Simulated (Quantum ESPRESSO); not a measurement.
# Phonons of Ta

Ta (space group Im3̄m, No. 229), with a = 3.316 Å. The plot shows phonons computed with PBE in Quantum ESPRESSO by density-functional perturbation theory on 4 × 4 × 4 wavevectors (a plane-wave cutoff of 680 eV and 16 × 16 × 16 k-points), at the computed lattice constants.

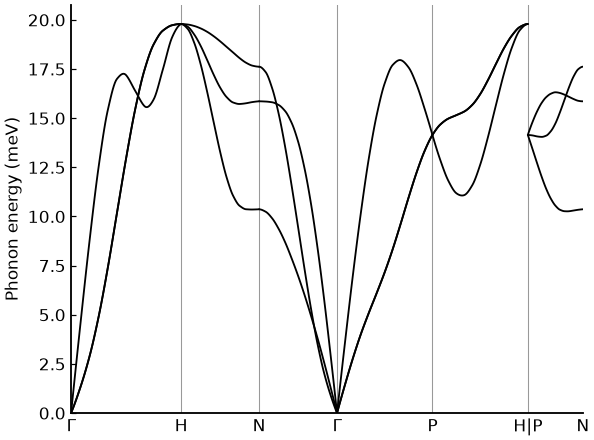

## Questions

1. What is the highest frequency on the path, in meV and in cm⁻¹?
2. How many atoms does the primitive cell hold, judging by the number of branches?
3. Which of the acoustic branches coincide along a line from Γ?

## Answers

1. 19.8 meV, which is 160 cm⁻¹.
2. One: there are 3 branches, three for each atom.
3. Along Γ–P, for example, the two lowest branches coincide: they are the transverse acoustic pair, which reaches 14.1 meV at P.

Measured cost of this study's runs, whether or not they are used above (PBE, Ta, 1 atom, k-mesh 16×16×16, cutoff 50 Ry, q-mesh 4×4×4), on shared hosts:

| program | run | hardware | wall time |
| --- | --- | --- | --- |
| Quantum ESPRESSO's ph.x | phonons by linear response | 8 MPI ranks of Intel Xeon at 2.70GHz | 19 min |
| Quantum ESPRESSO's matdyn.x | phonon dispersion | 1 thread of Intel Xeon at 2.70GHz | 0.64 s |

Each time is that of one step. Some steps read the files of earlier runs, which need not all be listed here.

[This study's Quantum ESPRESSO runs used version 7.5.]
